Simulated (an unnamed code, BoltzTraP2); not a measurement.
# GaAs: band edges, effective masses and transport, part 2 of 4

How do electrons and holes move in GaAs? Find the band edges, their curvature and the transport coefficients against doping.

unnamed code; DFT LDA, scalar-relativistic, plane waves, PAW.

So far, gap on the ground-state mesh (eV): step 2 (a first look on a coarse mesh) 0.239; step 3 (relaxation) 0.497; step 4 (tight relaxation) 0.495. The relaxed cell has a = 3.948, c = 6.512 Å (conventional setting).

**5. Band mesh and path**

A mesh of 18×18×10 points at fixed density shows where the extrema lie and feeds the interpolation.

input.yaml reads:

```yaml
crystal:
  lattice:
    - [3.9478414294, 0.0, 0.0]
    - [-1.9739207147, 3.418930968, 0.0]
    - [0.0, 0.0, 6.5118808984]
  atoms:
    - { symbol: Ga, position: [0.3333333333, 0.6666666667, 1.0000728655] }
    - { symbol: Ga, position: [0.6666666667, 0.3333333333, 0.5000728655] }
    - { symbol: As, position: [0.3333333333, 0.6666666667, 0.3739271345] }
    - { symbol: As, position: [0.6666666667, 0.3333333333, 0.8739271345] }
kpoints:
  mp_grid: { grid: [12, 12, 6] }
  band_path:
    path:
      - [[0.0, 0.0, 0.0], [0.5, 0.0, 0.0], [0.33333333, 0.33333333, 0.0], [0.0, 0.0, 0.0], [0.0, 0.0, 0.5], [0.5, 0.0, 0.5], [0.33333333, 0.33333333, 0.5], [0.0, 0.0, 0.5]]
      - [[0.5, 0.0, 0.5], [0.5, 0.0, 0.0]]
      - [[0.33333333, 0.33333333, 0.5], [0.33333333, 0.33333333, 0.0]]
    npoints: 8
hamiltonian:
  xc: lda
scf:
  occupations: { method: gaussian, width: 0.01 }
  n_extra_bands: 10
output:
  eigenvalues: true
  boltztrap: { nscf_kmesh: [18, 18, 10] }
checkpoint:
  read: start.run
  write: ck
  compress: false
  write_wavefunctions: false
  write_every: 100000
```

The run is started by

```sh
$ dft run input.yaml --threads 2 --pin off --max-ram 5120MiB --backend cpu --events-out ev --progress --plain --runs-dir out
```

Numbers of over 12 decimals in the logs are rounded to 6 here.

Log:

```text
[...]
Crystal: 4 atoms, lattice volume = 87.893 Å³
Basis set: ecut = 420 eV, 1761 PW (Γ)
Bands: 38, of which v1, the nominal top of the filled ones, is band 28 counted from 1 (27 counted from 0)
Symmetry: 12 space group operations
[...]
k-points: 76 of 864 (time reversal used)
[...]
SCF iter   3: F=-16962.549751 eV  HF=-16962.549751 eV  |F-HF|=1.06e-10  |Δ(HF+E_count)|=  2.15e-10  Δρ=2.96e-7  dr2=3.79e-11  ethr=1.00e-12  ⟨swp⟩=1.0  Hψ=6840  notcnv=0
SCF 1 converged in 3 iterations: F = -16962.549751 eV  dr2 = 3.79e-11
[...]
NSCF: frozen V_eff on 75 k-points
[...]
SCF converged after 3 iterations
Free energy (F): -16962.549751 eV
[...]
Internal energy: -16962.549751 eV  (E = F + TS)
E sigma→0 (E₀):  -16962.549751 eV
Fermi energy:    8.600479 eV
[...]
--- Band table (eV; the first three rows and the last of 76) ---
  k-point 0: bands = [... 24 lower, 7.0454, 8.1518, 8.3527, 8.3527, 8.8481, 8.9935, 11.7826, 11.7826, ... 6 higher]
  k-point 1: bands = [... 24 lower, 7.1136, 7.1136, 8.2347, 8.2347, 9.0830, 9.8301, 11.8944, 11.8944, ... 6 higher]
  k-point 2: bands = [... 24 lower, 7.3096, 7.3096, 7.9453, 7.9453, 9.3454, 10.1330, 12.1957, 12.1957, ... 6 higher]
  k-point 75: bands = [... 24 lower, 4.2969, 4.2969, 6.5171, 6.5171, 10.3352, 10.3352, 12.9711, 12.9711, ... 6 higher]
```

Elapsed: 26 s, on 2 threads of Intel Xeon Platinum 8259CL at 2.50GHz (Skylake/Cascade Lake), shared host; peak memory 0.65 GiB; 52 s of CPU time.

The electronic bands at the labelled points (eV, zero at the Fermi level of the run; v1 is the highest filled band, c1 the lowest empty one):

```
    point     v4     v3     v2     v1    c1    c2    c3    c4
        Γ  -1.55  -0.45  -0.25  -0.25  0.25  0.39  3.18  3.18
        M  -4.57  -3.10  -2.82  -1.53  0.93  2.02  3.45  4.27
        K  -5.02  -3.48  -3.48  -3.22  1.77  4.55  4.55  6.08
        Γ  -1.55  -0.45  -0.25  -0.25  0.25  0.39  3.18  3.18
        A  -0.99  -0.99  -0.99  -0.99  1.15  1.15  4.03  4.03
        L  -2.57  -2.57  -2.44  -2.44  0.93  0.93  2.57  2.57
        H  -4.30  -4.30  -2.08  -2.08  1.74  1.74  4.37  4.37
        A  -0.99  -0.99  -0.99  -0.99  1.15  1.15  4.03  4.03
jump to L  -2.57  -2.57  -2.44  -2.44  0.93  0.93  2.57  2.57
        M  -4.57  -3.10  -2.82  -1.53  0.93  2.02  3.45  4.27
jump to H  -4.30  -4.30  -2.08  -2.08  1.74  1.74  4.37  4.37
        K  -5.02  -3.48  -3.48  -3.22  1.77  4.55  4.55  6.08
```

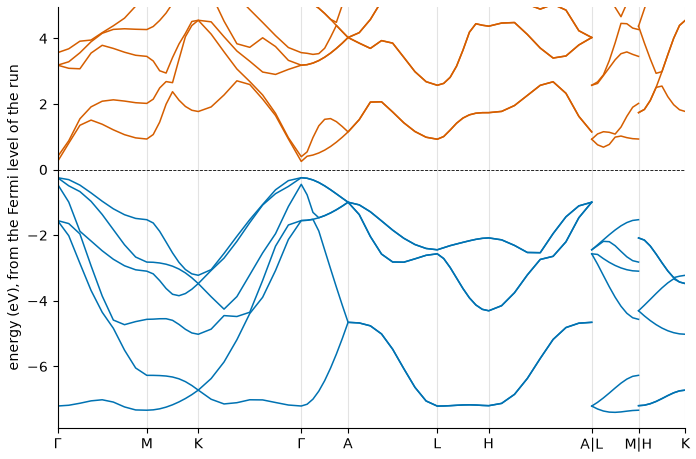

Electronic bands along the path; lines of filled and empty bands in two colours.

The path shows a direct gap of 0.50 eV (valence top at Γ, conduction bottom at Γ).

**6. Search between mesh points**

An extremum need not lie on a mesh point. Small steps around each candidate give slope and curvature, and a Newton step moves towards the true extremum.

input.yaml, the sections that differ from step 5:

```yaml
kpoints:
  mp_grid: { grid: [12, 12, 6] }
output:
  eigenvalues: true
  eigenstates:
    kpoints:
      - [0.0, -0.5, 0.4]
      - [0.030312605, -0.515156302, 0.4]
      - [0.0, -0.473748514, 0.4]
      - [0.0, -0.5, 0.45]
      - [0.021434248, -0.492154521, 0.4]
      - [0.021434248, -0.529279728, 0.4]
      - [0.021434248, -0.510717124, 0.435355339]
      - [0.021434248, -0.510717124, 0.364644661]
      - [0.0, -0.481437396, 0.435355339]
      - [0.0, -0.481437396, 0.364644661]
      - [-0.030312605, -0.484843698, 0.4]
      - [0.0, -0.526251486, 0.4]
      - [0.0, -0.5, 0.35]
      - [-0.021434248, -0.507845479, 0.4]
      - [-0.021434248, -0.470720272, 0.4]
      - [-0.021434248, -0.489282876, 0.364644661]
      - [-0.021434248, -0.489282876, 0.435355339]
      - [0.0, -0.518562604, 0.364644661]
      - [0.0, -0.518562604, 0.435355339]
# crystal, hamiltonian, scf, checkpoint: as in step 5
```

Log:

```text
[...]
Crystal: 4 atoms, lattice volume = 87.893 Å³
Basis set: ecut = 420 eV, 1761 PW (Γ)
Bands: 38, of which v1, the nominal top of the filled ones, is band 28 counted from 1 (27 counted from 0)
Symmetry: 12 space group operations
[...]
k-points: 76 of 864 (time reversal used)
[...]
SCF iter   3: F=-16962.549751 eV  HF=-16962.549751 eV  |F-HF|=1.06e-10  |Δ(HF+E_count)|=  2.15e-10  Δρ=2.96e-7  dr2=3.79e-11  ethr=1.00e-12  ⟨swp⟩=1.0  Hψ=6840  notcnv=0
SCF 1 converged in 3 iterations: F = -16962.549751 eV  dr2 = 3.79e-11
[...]
SCF converged after 3 iterations
Free energy (F): -16962.549751 eV
[...]
Internal energy: -16962.549751 eV  (E = F + TS)
E sigma→0 (E₀):  -16962.549751 eV
Fermi energy:    8.600479 eV
[...]
--- Band table (eV; the first three rows and the last of 76) ---
  k-point 0: bands = [... 24 lower, 7.0454, 8.1518, 8.3527, 8.3527, 8.8481, 8.9935, 11.7826, 11.7826, ... 6 higher]
  k-point 1: bands = [... 24 lower, 7.1136, 7.1136, 8.2347, 8.2347, 9.0830, 9.8301, 11.8944, 11.8944, ... 6 higher]
  k-point 2: bands = [... 24 lower, 7.3096, 7.3096, 7.9453, 7.9453, 9.3454, 10.1330, 12.1957, 12.1957, ... 6 higher]
  k-point 75: bands = [... 24 lower, 4.2969, 4.2969, 6.5171, 6.5171, 10.3352, 10.3352, 12.9711, 12.9711, ... 6 higher]
```

Run time: 8.5 s. Hardware: 2 threads; peak memory 0.51 GiB; 16 s of CPU time.

**7. Locating the extrema**

input.yaml, the sections that differ from step 6:

```yaml
output:
  eigenvalues: true
  eigenstates:
    kpoints:
      - [0.0, -0.5, 0.375478905]
      - [0.010104202, -0.505052101, 0.375478905]
      - [0.0, -0.491249505, 0.375478905]
      - [0.0, -0.5, 0.392145571]
      - [0.007144749, -0.49738484, 0.375478905]
      - [0.007144749, -0.509759909, 0.375478905]
      - [0.007144749, -0.503572375, 0.387264018]
      - [0.007144749, -0.503572375, 0.363693792]
      - [0.0, -0.493812465, 0.387264018]
      - [0.0, -0.493812465, 0.363693792]
      - [-0.010104202, -0.494947899, 0.375478905]
      - [0.0, -0.508750495, 0.375478905]
      - [0.0, -0.5, 0.358812238]
      - [-0.007144749, -0.50261516, 0.375478905]
      - [-0.007144749, -0.490240091, 0.375478905]
      - [-0.007144749, -0.496427625, 0.363693792]
      - [-0.007144749, -0.496427625, 0.387264018]
      - [0.0, -0.506187535, 0.363693792]
      - [0.0, -0.506187535, 0.387264018]
# crystal, kpoints, hamiltonian, scf, checkpoint: as in step 6
```

Log:

```text
[...]
Crystal: 4 atoms, lattice volume = 87.893 Å³
Basis set: ecut = 420 eV, 1761 PW (Γ)
Bands: 38, of which v1, the nominal top of the filled ones, is band 28 counted from 1 (27 counted from 0)
Symmetry: 12 space group operations
[...]
k-points: 76 of 864 (time reversal used)
[...]
--- Band table (eV; the first three rows and the last of 76) ---
  k-point 0: bands = [... 24 lower, 7.0454, 8.1518, 8.3527, 8.3527, 8.8481, 8.9935, 11.7826, 11.7826, ... 6 higher]
  k-point 1: bands = [... 24 lower, 7.1136, 7.1136, 8.2347, 8.2347, 9.0830, 9.8301, 11.8944, 11.8944, ... 6 higher]
  k-point 2: bands = [... 24 lower, 7.3096, 7.3096, 7.9453, 7.9453, 9.3454, 10.1330, 12.1957, 12.1957, ... 6 higher]
  k-point 75: bands = [... 24 lower, 4.2969, 4.2969, 6.5171, 6.5171, 10.3352, 10.3352, 12.9711, 12.9711, ... 6 higher]
[key lines of the parts left out:]
SCF converged after 3 iterations
Free energy (F): -16962.549751 eV
Fermi energy:    8.600479 eV
```

It took 8.8 s on 2 threads; peak memory 0.51 GiB.

**8. Effective masses**

The curvature is taken from levels at small steps around each extremum, in 13 directions and at two step lengths.

input.yaml, the sections that differ from step 7:

```yaml
output:
  eigenvalues: true
  eigenstates:
    kpoints:
      - [0.0, 0.0, 0.0]
      - [0.005026548, -0.002513274, 0.0]
      - [0.0, 0.004353118, 0.0]
      - [0.0, 0.0, 0.008291184]
      - [0.003554306, 0.001300966, 0.0]
      - [0.003554306, -0.004855272, 0.0]
      - [0.003554306, -0.001777153, 0.005862753]
      - [0.003554306, -0.001777153, -0.005862753]
      [... 204 more points cut here ...]
# crystal, kpoints, hamiltonian, scf, checkpoint: as in step 7
```

Log:

```text
[...]
Crystal: 4 atoms, lattice volume = 87.893 Å³
Basis set: ecut = 420 eV, 1761 PW (Γ)
Bands: 38, of which v1, the nominal top of the filled ones, is band 28 counted from 1 (27 counted from 0)
Symmetry: 12 space group operations
[...]
k-points: 76 of 864 (time reversal used)
[...]
SCF iter   3: F=-16962.549751 eV  HF=-16962.549751 eV  |F-HF|=1.06e-10  |Δ(HF+E_count)|=  2.15e-10  Δρ=2.96e-7  dr2=3.79e-11  ethr=1.00e-12  ⟨swp⟩=1.0  Hψ=6840  notcnv=0
SCF 1 converged in 3 iterations: F = -16962.549751 eV  dr2 = 3.79e-11
[...]
SCF converged after 3 iterations
Free energy (F): -16962.549751 eV
[...]
Internal energy: -16962.549751 eV  (E = F + TS)
E sigma→0 (E₀):  -16962.549751 eV
Fermi energy:    8.600479 eV
[...]
--- Band table (eV; the first three rows and the last of 76) ---
  k-point 0: bands = [... 24 lower, 7.0454, 8.1518, 8.3527, 8.3527, 8.8481, 8.9935, 11.7826, 11.7826, ... 6 higher]
  k-point 1: bands = [... 24 lower, 7.1136, 7.1136, 8.2347, 8.2347, 9.0830, 9.8301, 11.8944, 11.8944, ... 6 higher]
  k-point 2: bands = [... 24 lower, 7.3096, 7.3096, 7.9453, 7.9453, 9.3454, 10.1330, 12.1957, 12.1957, ... 6 higher]
  k-point 75: bands = [... 24 lower, 4.2969, 4.2969, 6.5171, 6.5171, 10.3352, 10.3352, 12.9711, 12.9711, ... 6 higher]
```

Wall time 25 s (2 threads); peak memory 0.64 GiB.

Numbers from this step:

```yaml
gap: 0.4955 eV
least_direct_gap_at_the_extrema: 0.4955 eV
```

Principal masses from central differences at 0.008 and 0.03 1/Å; none where several bands meet, where no mass tensor could be fitted or where the gap at the point is too small for a parabola. Band extrema:

```
      band          point  k1    k2     k3  valleys in the zone  degeneracy  E - E_VBM (eV)  direct gap there (eV)  m1 (m_e)  m2 (m_e)  m3 (m_e)  DOS mass of one valley (m_e)  conductivity mass (m_e)  non-parabolicity (1/eV)
conduction              Γ   0     0      0                    1           1          0.4955                 0.4955    0.0323    0.0323    0.0324                        0.0324                   0.0324                      1.8
conduction  (0,-0.5,0.38)   0  -0.5  0.376                    6           1          0.9308                  2.825     0.172     0.188      5.02                         0.545                    0.264                        -
conduction              M   0  -0.5      0                    3           1           1.179                  2.459     0.119      1.29      1.45                         0.606                    0.305                        -
   valence              Γ   0     0      0                    1           2               0                 0.4955         -         -         -                             -                        -                        -
```

Cartesian directions of the cell. Directional masses, by row:

```
      band          point  branch from the edge  offset from the edge (eV)  m along 100 (m_e)  m along 010 (m_e)  m along 001 (m_e)  m along 110 (m_e)  m along 101 (m_e)  m along 011 (m_e)  m along 111 (m_e)
conduction              Γ                     1                          0             0.0323             0.0323             0.0324             0.0323             0.0324             0.0324             0.0324
conduction  (0,-0.5,0.38)                     1                          0              0.188               4.91              0.172              0.362              0.179              0.332              0.264
conduction              M                     1                          0              0.119               1.44               1.28               0.22              0.218               1.36              0.305
   valence              Γ                     1                          0              0.826              0.838              0.792              0.832               0.81              0.813              0.818
   valence              Γ                     2                          0             0.0311             0.0311              0.792             0.0311             0.0607             0.0607             0.0462
```

The refined gap is 0.495 eV, within a few meV of the value on the ground-state mesh.

[end of part 2 of 4]

[Launcher and loader lines and one remark on files are left out of these logs.]

[Logs are printed without paths, hosts, clocks, repeated set-up lines and the standing remarks that a program may print on its own settings, such as how far it seeks lower states.]

[Hosts, paths, dates, database ids (printed as entryN), source tags and the programs' standing remarks are cut or masked in the printed files.]
